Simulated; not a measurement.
**NaBH6N2: valence-band photoemission**

What would valence photoemission of NaBH6N2 look like, and what sets its shape?

Main program and level: unnamed code; DFT, r2SCAN, plane-wave PAW, default files, scalar-relativistic, in the first sound run; inputs show where later runs differ.

### Step 1. The starting structure

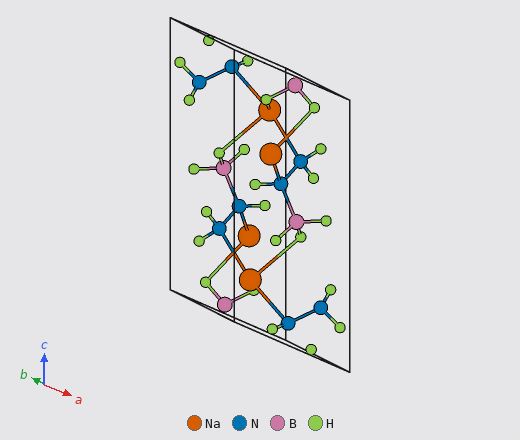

Start, viewed slightly off an axis; sodium orange, nitrogen blue, boron pink, hydrogen green. Bonds to atoms that aren't drawn are left out.

### Step 2. Self-consistent run, DOS and bands

The base run gives the projected DOS, from which the spectra are built. The DOS is taken on a denser mesh than the density.

Input file input.yaml:

```yaml
crystal:
  lattice:
    - [4.97456, 0.0, 0.0]
    - [0.0, 7.9607, 0.0]
    - [-4.3569432416, 0.0, 9.2730450743]
  atoms:
    - { symbol: Na, position: [0.6343, 0.59068, 0.82615] }
    - { symbol: Na, position: [0.3657, 0.09068, 0.67385] }
    - { symbol: Na, position: [0.3657, 0.40932, 0.17385] }
    - { symbol: Na, position: [0.6343, 0.90932, 0.32615] }
    - { symbol: "N", position: [0.2004, 0.9066, 0.8104] }
    - { symbol: "N", position: [0.7996, 0.4066, 0.6896] }
    - { symbol: "N", position: [0.7996, 0.0934, 0.1896] }
    - { symbol: "N", position: [0.2004, 0.5934, 0.3104] }
    - { symbol: "N", position: [0.42721, 0.80537, 0.92211] }
    - { symbol: "N", position: [0.57279, 0.30537, 0.57789] }
    - { symbol: "N", position: [0.57279, 0.19463, 0.07789] }
    - { symbol: "N", position: [0.42721, 0.69463, 0.42211] }
    - { symbol: B, position: [0.3295, 0.7408, 0.03695] }
    - { symbol: B, position: [0.6705, 0.2408, 0.46305] }
    - { symbol: B, position: [0.6705, 0.2592, 0.96305] }
    - { symbol: B, position: [0.3295, 0.7592, 0.53695] }
    - { symbol: H, position: [0.0614, 0.9564, 0.8521] }
    - { symbol: H, position: [0.9386, 0.4564, 0.6479] }
    - { symbol: H, position: [0.9386, 0.0436, 0.1479] }
    - { symbol: H, position: [0.0614, 0.5436, 0.3521] }
    - { symbol: H, position: [0.1314, 0.6342, 0.9836] }
    - { symbol: H, position: [0.8686, 0.1342, 0.5164] }
    - { symbol: H, position: [0.8686, 0.3658, 0.0164] }
    - { symbol: H, position: [0.1314, 0.8658, 0.4836] }
    - { symbol: H, position: [0.0699, 0.826, 0.73014] }
    - { symbol: H, position: [0.9301, 0.326, 0.76986] }
    - { symbol: H, position: [0.9301, 0.174, 0.26986] }
    - { symbol: H, position: [0.0699, 0.674, 0.23014] }
    - { symbol: H, position: [0.6073, 0.88349, 0.96728] }
    - { symbol: H, position: [0.3927, 0.38349, 0.53272] }
    - { symbol: H, position: [0.3927, 0.11651, 0.03272] }
    - { symbol: H, position: [0.6073, 0.61651, 0.46728] }
    - { symbol: H, position: [0.5446, 0.6762, 0.13717] }
    - { symbol: H, position: [0.4554, 0.1762, 0.36283] }
    - { symbol: H, position: [0.4554, 0.3238, 0.86283] }
    - { symbol: H, position: [0.5446, 0.8238, 0.63717] }
    - { symbol: H, position: [0.227, 0.8558, 0.0866] }
    - { symbol: H, position: [0.773, 0.3558, 0.4134] }
    - { symbol: H, position: [0.773, 0.1442, 0.9134] }
    - { symbol: H, position: [0.227, 0.6442, 0.5866] }
kpoints:
  mp_grid: { grid: [4, 4, 2] }
  band_path:
    path:
      - [0.0, 0.0, 0.0]
      - [0.0, 0.5, 0.0]
      - [0.0, 0.5, 0.5]
      - [0.0, 0.0, 0.5]
      - [0.0, 0.0, 0.0]
      - [-0.5, 0.0, 0.5]
      - [-0.5, 0.5, 0.5]
      - [0.0, 0.5, 0.0]
      - [-0.5, 0.5, 0.0]
      - [-0.5, 0.0, 0.0]
    npoints: 6
scf:
  occupations: { method: fermi_dirac, width: 0.02 }
  n_extra_bands: 40
hamiltonian:
  xc: r2scan
  pseudopotentials: { kind: paw }
output:
  forces: true
  stress: true
  dos:
    projected:
      site_lists:
        Na: [0, 1, 2, 3]
        "N": [4, 5, 6, 7, 8, 9, 10, 11]
        B: [12, 13, 14, 15]
        H: [16, 17, 18, 19, 20, 21, 22, 23, 24, 25, 26, 27, 28, 29, 30, 31, 32, 33, 34, 35, 36, 37, 38, 39]
    de: 0.05
    e_range: [-30, 12]
    nscf_kmesh: { grid: [8, 4, 4] }
  fatbands: true
```

Run with:

```bash
dft run input.yaml --threads 4 --pin off --max-ram 8192MiB --backend cpu --events-out ev --progress --plain --runs-dir out
```

Numbers of over 12 decimals in the logs are rounded to 6 here.

Log:

```text
scf.n_extra_bands = 40 over 56 filled bands (N_el = 112.0): the run solves 96 bands
Engine: dft, x86_64-unknown-linux-gnu
Pseudopotentials: kind: paw
Pseudopotential: Na, paw, valence charge 9, recommended cutoff 500 eV (meta_gga), Na.paw
Pseudopotential: N, paw, valence charge 5, recommended cutoff 500 eV (meta_gga), N.paw
Pseudopotential: B, paw, valence charge 3, recommended cutoff 500 eV (meta_gga), B.paw
Pseudopotential: H, paw, valence charge 1, recommended cutoff 500 eV (meta_gga), H.paw
Functional definition: r2SCAN
  parameter k0 = 0.174
  parameter k1 = 0.065
  parameter a1 = 4.9479
  exchange = r2scan_x(k0 = k0, k1 = k1, a1 = a1)
  correlation = r2scan_c
Crystal: 40 atoms, lattice volume = 367.222 Å³
Basis set: ecut = 500 eV, 9299 PW (Γ), exchange–correlation on 160×240×300 points (64 copies of the dense FFT grid, shifted against one another)
Bands: 96, of which v1, the nominal top of the filled ones, is band 56 counted from 1 (55 counted from 0)
Symmetry: 4 space group operations
Space group: P21/c (ITA 14), of the structure as read, at distance tolerance 7.2e-5 Å
k-points: 18 of 32
Non-local potential: Na, projectors of the file, l = 0: 3, l = 1: 2, l = 2: 1
Non-local potential: N, projectors of the file, l = 0: 2, l = 1: 2, l = 2: 1
Non-local potential: B, projectors of the file, l = 0: 2, l = 1: 2, l = 2: 1
Non-local potential: H, projectors of the file, l = 0: 2, l = 1: 1
PAW form: soft (Blöchl's): semilocal exchange-correlation on the pseudo side does not see the compensation charge
PAW frozen core: Na, regenerated for the run's functional (the file was generated under x = pbe(κ = 0.804, μ = 0.219515), c = pbe(β = 0.066725))
PAW frozen core: N, regenerated for the run's functional (the file was generated under x = pbe(κ = 0.804, μ = 0.219515), c = pbe(β = 0.066725))
PAW frozen core: B, regenerated for the run's functional (the file was generated under x = pbe(κ = 0.804, μ = 0.219515), c = pbe(β = 0.066725))
PAW one-centre angular grid: Na, 302 points (default); XC on 339 of its mesh's 2595 points in the sphere
PAW one-centre angular grid: N, 302 points (default); XC on 160 Gauss nodes
PAW one-centre angular grid: B, 302 points (default); XC on 160 Gauss nodes
PAW one-centre angular grid: H, 302 points (default); XC on 160 Gauss nodes
Initial density: superposition of atomic densities (neutral atoms: chi_scale 0, normalization atom), corrected by the library's trained network
Initial wavefunctions: pseudopotential atomic-orbital guess
Functional: x = r2scan, c = r2scan; τ floored in thin density (d = 2e-4 eV/Å³)
SCF iter   1: F=—  HF=-10052.665576 eV  |F-HF|=—  |Δ(HF+E_count)|=         —  Δρ=7.54e-3  dr2=1.52e-1  dr2_τ=1.93e0  ethr=1.77e-3  ⟨swp⟩=6.0  Hψ=7877  notcnv=0  defer=218
preconditioner: auto → Resta (q_TF=auto, 2.238 Å⁻¹)  ε∞=2.3  [insulator: Δε(μ)=4.661 eV  Ē_g=14.395 eV  σ=0.020 eV  W_gap=1.00  n_scr=72 (ndim 8)  ℏωp=16.4 eV  f_vac=0.084  D(μ)=0.00/eV (n_scr^D=0)  ε∞_Penn≈2.3]
SCF iter   2: F=—  HF=-10052.240841 eV  |F-HF|=—  |Δ(HF+E_count)|=   4.25e-1  Δρ=3.64e-3  dr2=3.25e-2  dr2_τ=1.81e-3  ethr=1.36e-4  ⟨swp⟩=3.0  Hψ=3141  notcnv=0  defer=613
SCF iter   3: F=—  HF=-10052.231288 eV  |F-HF|=—  |Δ(HF+E_count)|=   9.55e-3  Δρ=8.00e-4  dr2=1.70e-3  dr2_τ=1.87e-4  ethr=2.90e-5  ⟨swp⟩=2.0  Hψ=1798  notcnv=0  defer=613
SCF iter   4: F=—  HF=-10052.231636 eV  |F-HF|=—  |Δ(HF+E_count)|=   3.48e-4  Δρ=2.78e-4  dr2=2.58e-4  dr2_τ=4.51e-5  ethr=1.51e-6  ⟨swp⟩=2.0  Hψ=1955  notcnv=0  defer=613
SCF iter   5: F=—  HF=-10052.231721 eV  |F-HF|=—  |Δ(HF+E_count)|=   8.47e-5  Δρ=1.46e-4  dr2=5.50e-5  dr2_τ=5.37e-6  ethr=2.30e-7  ⟨swp⟩=2.0  Hψ=1835  notcnv=0  defer=613
SCF iter   6: F=—  HF=-10052.231724 eV  |F-HF|=—  |Δ(HF+E_count)|=   3.06e-6  Δρ=4.92e-5  dr2=7.10e-6  dr2_τ=7.18e-7  ethr=4.91e-8  ⟨swp⟩=2.1  Hψ=1902  notcnv=0  defer=613
SCF iter   7: F=—  HF=-10052.231727 eV  |F-HF|=—  |Δ(HF+E_count)|=   3.64e-6  Δρ=1.14e-5  dr2=4.86e-7  dr2_τ=6.52e-8  ethr=6.34e-9  ⟨swp⟩=2.1  Hψ=1879  notcnv=0  defer=613
SCF iter   8: F=-10052.231728 eV  HF=-10052.231728 eV  |F-HF|=1.79e-8  |Δ(HF+E_count)|=   2.31e-7  Δρ=2.73e-6  dr2=2.32e-8  dr2_τ=2.58e-9  ethr=8.93e-11  ⟨swp⟩=15.3  Hψ=11311  notcnv=0
SCF 1 converged in 8 iterations: F = -10052.231728 eV  dr2 = 2.32e-8
  greatest PAW one-centre occupation: 1.000 electrons in one spin orbital (limit 2), on the Na atom at site 3 (counted from 0), in its partial waves of l = 0
NSCF: frozen V_eff on 55 k-points
NSCF: frozen V_eff on 54 k-points
SCF converged after 8 iterations
Free energy (F): -10052.231728 eV
Harris-Foulkes:  -10052.231728 eV  (|F-HF|=1.79e-8)
Internal energy: -10052.231728 eV  (E = F + TS)
E sigma→0 (E₀):  -10052.231728 eV
Fermi energy:    2.649452 eV
--- Per-component energies (eV) ---
  E_band       = -1452.926470
  E_kinetic    = 2073.031710
  E_local      = -9403.475138  (includes V_loc(G=0)·N_el)
  E_nonlocal   = 910.008803
  E_hartree    = 3325.541661
  E_xc         = -965.400532
  E_vxc        = -1371.424405  (∫ρ·V_xc dr)
  E_paw        = -2437.248963  (= ΣΔE_a)
  E_vpaw       = -399.308163  (= ΣTr[D̂ρ^β])
  E_aug_tail   = -0.011368  (compensation charges beyond the density's cutoff)
  E_vtau       = 87.165311  (kinetic-family band-sum trace: ∫τ·v_τ [+ j·A + Jᵃ·Aᵃ] dr)
  E_ewald      = -3554.262546
  E_core_change = -0.415354  (= ΣΔE_core)
  E_smearing   = -0.000000  (= −TS)
  E_closure    = 0.000000  (closes the sum)
  Σ components = -10052.231728   (vs F -10052.231728, Δ=0.00e0)
--- Forces (eV/Å), atoms counted from 1 ---
  atom   1  Na    -0.05439702     0.02242561     0.00404383
  atom   2  Na     0.05439702     0.02242561    -0.00404383
  atom   3  Na     0.05439702    -0.02242561    -0.00404383
  atom   4  Na    -0.05439702    -0.02242561     0.00404383
  atom   5  N     -0.41874958    -0.18627187     0.02357509
  atom   6  N      0.41874958    -0.18627187    -0.02357509
  atom   7  N      0.41874958     0.18627187    -0.02357509
  atom   8  N     -0.41874958     0.18627187     0.02357509
  atom   9  N      0.07029208     0.28465063     0.08687536
  atom  10  N     -0.07029208     0.28465063    -0.08687536
  atom  11  N     -0.07029208    -0.28465063    -0.08687536
  atom  12  N      0.07029208    -0.28465063     0.08687536
  atom  13  B      0.02051568     0.04259162    -0.05458938
  atom  14  B     -0.02051568     0.04259162     0.05458938
  atom  15  B     -0.02051568    -0.04259162     0.05458938
  atom  16  B      0.02051568    -0.04259162    -0.05458938
  atom  17  H      0.33329287    -0.21581288    -0.15015026
  atom  18  H     -0.33329287    -0.21581288     0.15015026
  atom  19  H     -0.33329287     0.21581288     0.15015026
  atom  20  H      0.33329287     0.21581288    -0.15015026
  atom  21  H      0.08187550     0.02775513     0.06543127
  atom  22  H     -0.08187550     0.02775513    -0.06543127
  atom  23  H     -0.08187550    -0.02775513    -0.06543127
  atom  24  H      0.08187550    -0.02775513     0.06543127
  atom  25  H      0.09883531     0.20311346     0.35176918
  atom  26  H     -0.09883531     0.20311346    -0.35176918
  atom  27  H     -0.09883531    -0.20311346    -0.35176918
  atom  28  H      0.09883531    -0.20311346     0.35176918
  atom  29  H     -0.29956588    -0.18820827    -0.16948491
  atom  30  H      0.29956588    -0.18820827     0.16948491
  atom  31  H      0.29956588     0.18820827     0.16948491
  atom  32  H     -0.29956588     0.18820827    -0.16948491
  atom  33  H     -0.00820229     0.04712573    -0.05064938
  atom  34  H      0.00820229     0.04712573     0.05064938
  atom  35  H      0.00820229    -0.04712573     0.05064938
  atom  36  H     -0.00820229    -0.04712573    -0.05064938
  atom  37  H      0.06323576    -0.08420016    -0.02195712
  atom  38  H     -0.06323576    -0.08420016     0.02195712
  atom  39  H     -0.06323576     0.08420016     0.02195712
  atom  40  H      0.06323576     0.08420016    -0.02195712
  max |Σ_I F_I| component: 5.90e-17 eV/Å
--- Stress (GPa, compression-positive) ---
       -1.426113      -0.000000      -0.346659
       -0.000000      -1.416329       0.000000
       -0.346655       0.000000      -1.971428
  P = ⅓ Tr σ = -1.6046 GPa (-16.046 kbar)
--- Band table (eV; the first three rows and the last of 18) ---
  k-point 0: bands = [... 52 lower, -0.1769, -0.1761, 0.0925, 0.2753, 5.1316, 5.6688, 5.6722, 5.9267, ... 36 higher]
  k-point 1: bands = [... 52 lower, -0.2046, -0.2046, 0.1836, 0.1836, 5.2647, 5.2647, 6.2811, 6.2811, ... 36 higher]
  k-point 2: bands = [... 52 lower, -0.1864, -0.1782, 0.1292, 0.2590, 5.2691, 5.6995, 5.7714, 5.8157, ... 36 higher]
  k-point 17: bands = [... 52 lower, -0.1759, -0.1759, 0.0335, 0.0335, 5.7078, 5.7078, 6.1365, 6.1365, ... 36 higher]
```

Wall time 78 s (4 threads of Intel Xeon at 2.60GHz (Ice Lake), shared host); peak memory 2.4 GiB; 5.1 min of CPU time.

Numbers from this step:

```yaml
free_energy: -10052.2317 eV
fermi_energy: 2.649 eV
symmetry_operations: 4
pressure: -1.605 GPa
gap_on_the_k_mesh: 4.738 eV
zero_of_energy: valence-band maximum
share_of_occupied_states_in_no_projected_shell: 0.0057 of the occupied states in the window
gap_on_the_path: 4.774 eV
least_direct_gap_on_the_path: 4.788 eV
valence_top_on_path: 0 eV
```

The electronic bands at the labelled points (eV, zero at the valence-band maximum; v1 is the highest filled band, c1 the lowest empty one):

| point | v4 | v3 | v2 | v1 | c1 | c2 | c3 | c4 |
| --- | --- | --- | --- | --- | --- | --- | --- | --- |
| Γ | -0.45 | -0.45 | -0.18 | 0.00 | 4.86 | 5.39 | 5.40 | 5.65 |
| Z | -0.46 | -0.46 | -0.07 | -0.07 | 5.28 | 5.28 | 5.55 | 5.55 |
| D | -0.46 | -0.46 | -0.09 | -0.09 | 5.27 | 5.27 | 5.42 | 5.42 |
| B | -0.48 | -0.48 | -0.09 | -0.09 | 4.99 | 4.99 | 6.01 | 6.01 |
| Γ | -0.45 | -0.45 | -0.18 | 0.00 | 4.86 | 5.39 | 5.40 | 5.65 |
| A | -0.54 | -0.54 | -0.09 | -0.09 | 5.09 | 5.09 | 5.89 | 5.89 |
| E | -0.45 | -0.45 | -0.24 | -0.24 | 5.43 | 5.43 | 5.86 | 5.86 |
| Z | -0.46 | -0.46 | -0.07 | -0.07 | 5.28 | 5.28 | 5.55 | 5.55 |
| C2 | -0.49 | -0.49 | -0.18 | -0.18 | 5.34 | 5.34 | 5.86 | 5.86 |
| Y2 | -0.59 | -0.42 | -0.15 | -0.06 | 5.10 | 5.44 | 5.62 | 5.66 |

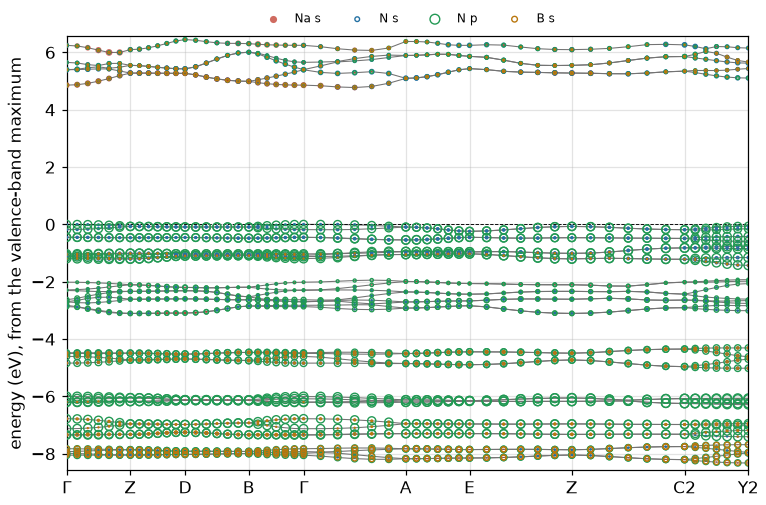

Electronic bands along the path; dots are coloured as in the legend, and their area grows with the weight.

The DOS has structure finer than the step of the table below, so its rows give means over 2.5 eV, whole bins alone (the curve runs from -24.2 to 12.4 eV). Peaks (eV: height): total -22.69: 160, -19.09: 40, -13.89: 70.8, -6.09: 37.8; N 2p -7.29: 20.3, -6.09: 28.0, -0.99: 15.0, -0.49: 21.5; H 1s -13.89: 16.8, -7.29: 8.32, -2.69: 9.01, -0.49: 8.25; B 2p -2.99: 7.23, -2.69: 8.86, -2.29: 5.71, -2.09: 6.65; B 2s -13.89: 2.47, -8.09: 4.03, -7.89: 5.21, -7.29: 1.34.

* holds the states left over by the projection beside any projected weight of its own. Table of DOS by E, zero at the valence-band maximum; means over each step; 7 of 9 lines; values in states/eV/cell:

| E (eV) | total | N 2p | H 1s | B 2p | B 2s | N 2s | Na 3s |
| --- | --- | --- | --- | --- | --- | --- | --- |
| -22.5 | 9.60 | 0.00762 | 0.0108 | 0.00515 | 7.0e-4 | 0.00933 | 6.6e-4 |
| -20.0 | 3.20 | 0.283 | 0.591 | 0.112 | 0.0526 | 2.10 | 0.0297 |
| -17.5 | 0 | 0 | 0 | 0 | 0 | 0 | 0 |
| -15.0 | 3.09 | 0.533 | 0.735 | 0.105 | 0.107 | 1.56 | 0.0101 |
| -12.5 | 0.110 | 0.0191 | 0.0261 | 0.00390 | 0.00350 | 0.0556 | 2.1e-4 |
| -10.0 | 0 | 0 | 0 | 0 | 0 | 0 | 0 |
| -7.5 | 6.79 | 3.63 | 2.00 | 0.110 | 0.872 | 0.0442 | 0.0456 |
| -5.0 | 6.01 | 3.33 | 1.43 | 0.813 | 0.177 | 0.176 | 0.0384 |
| -2.5 | 6.68 | 1.18 | 2.74 | 2.54 | 0.0111 | 0.0881 | 0.0809 |
| 0.0 | 6.12 | 4.14 | 1.06 | 0.448 | 0.0180 | 0.266 | 0.105 |
| 2.5 | 0 | 0 | 0 | 0 | 0 | 0 | 0 |
| 5.0 | 4.11 | 0.390 | 1.05 | 0.453 | 0.164 | 0.541 | 0.711 |
| 7.5 | 8.75 | 0.991 | 1.95 | 0.954 | 0.191 | 0.388 | 1.08 |
| 10.0 | 11.0 | 2.02 | 2.20 | 1.14 | 0.210 | 0.434 | 0.454 |

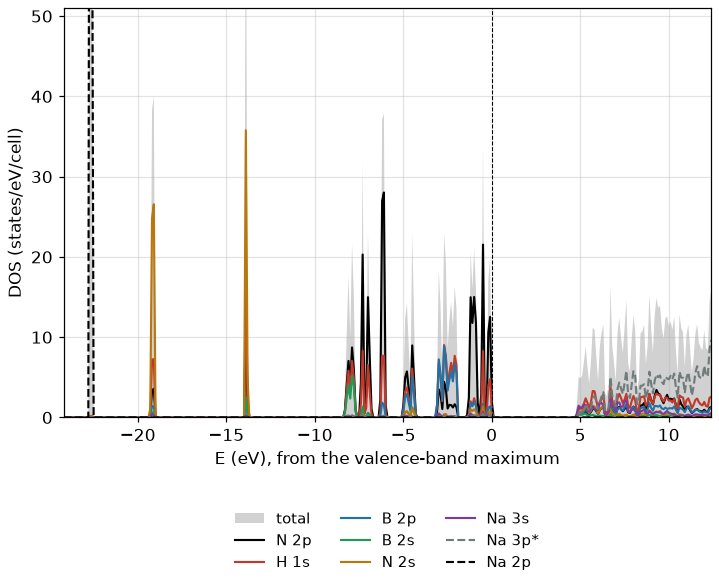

DOS, plotted against E. The peaks of deep states run off the scale.

Sums over each group's atoms; a table of it gives point samples, which can step over narrow peaks. Table of DOS of the group by E, zero at the valence-band maximum; values in states/eV:

| E (eV) | N: N 2p | H: H 1s | B: B 2p | B: B 2s | N: N 2s | Na: Na 3s | Na: Na 2p |
| --- | --- | --- | --- | --- | --- | --- | --- |
| -10 | 0 | 0 | 0 | 0 | 0 | 0 | 0 |
| -5 | 2.27 | 1.48 | 1.16 | 0.281 | 0.325 | 0.0989 | 0 |
| 0 | 4.09 | 1.55 | 0.465 | 0.00292 | 0.243 | 0.106 | 0 |
| 5 | 0.373 | 1.03 | 0.484 | 0.327 | 0.676 | 1.09 | 0 |
| 10 | 2.36 | 2.21 | 1.14 | 0.204 | 0.451 | 0.582 | 0 |

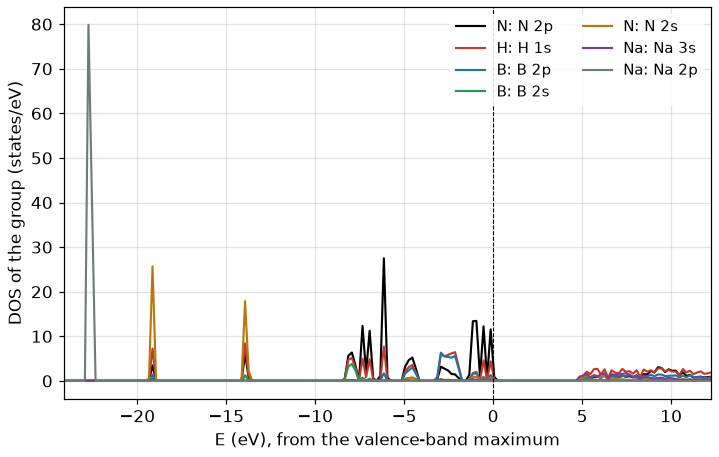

DOS of the group against E.

Simulated valence spectra by photon energy, shown to 13 eV, since a deeper line would dwarf them at some energies; the 100 % can be that line's tail at the edge; this run's widths, added to any smearing of the DOS itself: Gaussian 0.6 eV, Lorentzian 0.1 eV plus 0.05 an eV of depth. The intensity by binding energy, zero at the valence-band maximum; values in % of the maximum within 13 eV:

| binding energy (eV) | 21.2 eV | 150 eV | 1486.7 eV | 8047.8 eV |
| --- | --- | --- | --- | --- |
| -1 | 2.11 | 2.55 | 2.95 | 2.52 |
| 0 | 58.6 | 54.2 | 52.1 | 46.9 |
| 1 | 99.3 | 99.5 | 99.6 | 91.7 |
| 2 | 55.9 | 25.9 | 22.5 | 19.9 |
| 3 | 57.8 | 30.9 | 29.2 | 27.5 |
| 4 | 21.5 | 19.2 | 25.2 | 25.4 |
| 5 | 42.2 | 38.9 | 50.8 | 52.0 |
| 6 | 75.1 | 66.1 | 39.1 | 19.2 |
| 7 | 71.5 | 63.9 | 47.1 | 30.6 |
| 8 | 58.2 | 58.4 | 69.8 | 62.2 |
| 9 | 8.35 | 10.6 | 14.2 | 13.0 |
| 10 | 2.49 | 5.69 | 9.80 | 9.64 |
| 11 | 1.29 | 5.87 | 12.6 | 13.5 |
| 12 | - | 8.58 | 22.8 | 26.9 |

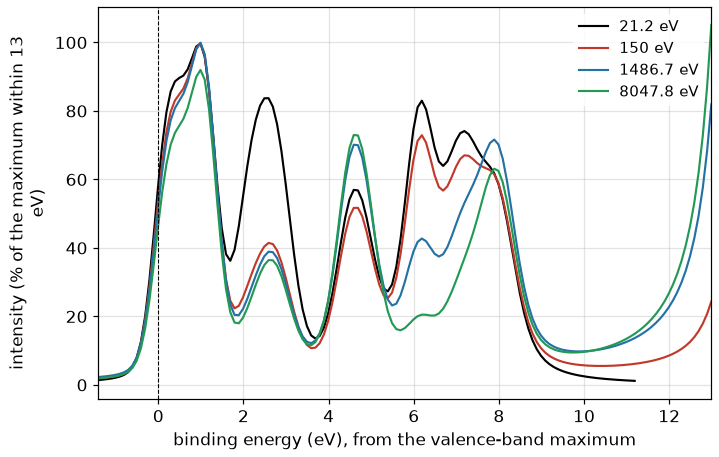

Intensity, plotted against binding energy.

Maxima picked by a test of local sharpness, so broad peaks and shoulders can be missing; peaks within 0.45 eV of a curve's cut are left out. Valence peaks, by row:

| photon energy (eV) | binding energy (eV) | height (% of the maximum within 13 eV) | main shell | its share (%) |
| --- | --- | --- | --- | --- |
| 21.2 | 7.165 | 74.17 | N 2p | 75.44 |
| 21.2 | 6.165 | 83.12 | N 2p | 81.45 |
| 21.2 | 4.615 | 57.27 | N 2p | 58.67 |
| 21.2 | 2.565 | 84 | H 1s | 40.32 |
| 21.2 | 0.9654 | 100 | N 2p | 84.23 |
| 150 | 22.67 | 783.6 | Na 2p | 99.67 |
| 150 | 19.22 | 99.9 | N 2s | 65.59 |
| 150 | 13.87 | 80.86 | N 2s | 77.91 |
| 150 | 7.215 | 67.14 | N 2p | 81.57 |
| 150 | 6.165 | 73.01 | N 2p | 91.31 |
| 150 | 4.615 | 52.02 | N 2p | 63.63 |
| 150 | 2.615 | 41.55 | N 2p | 55.8 |
| 150 | 0.9654 | 100 | N 2p | 82.91 |
| 1487 | 22.67 | 911.1 | Na 2p | 98.91 |
| 1487 | 19.17 | 329.7 | N 2s | 88.85 |
| 1487 | 13.87 | 295.8 | N 2s | 94.72 |
| 1487 | 7.865 | 71.66 | B 2s | 55.99 |
| 1487 | 6.215 | 42.74 | N 2p | 73.23 |
| 1487 | 4.615 | 70.56 | N 2s | 57.33 |
| 1487 | 2.615 | 39.06 | N 2s | 49.95 |
| 1487 | 0.9654 | 100 | N 2s | 54.41 |
| 8048 | 22.67 | 368 | Na 2p | 96.37 |
| 8048 | 19.17 | 414.2 | N 2s | 96.01 |
| 8048 | 13.87 | 389.7 | N 2s | 97.6 |
| 8048 | 7.915 | 63.3 | B 2s | 69.1 |
| 8048 | 4.615 | 73.44 | N 2s | 74.77 |
| 8048 | 2.615 | 36.61 | N 2s | 72.35 |
| 8048 | 0.9654 | 91.98 | N 2s | 80.31 |

(Continued in part 2 of 4.)

[Logs are printed without paths, hosts, clocks, repeated set-up lines and the standing remarks that a program may print on its own settings, such as how far it seeks lower states.]

[Hosts, paths, dates, database ids (printed as entryN), source tags and the programs' standing remarks are cut or masked in the printed files.]

[Maps of the electrostatic potential energy from the program leave out the sawtooth potential of an applied field or a dipole correction, so their vacuum need not be flat; work functions include it.]

[Peak lists hold at most the 14 tallest peaks of each spectrum; further lines can be left out.]
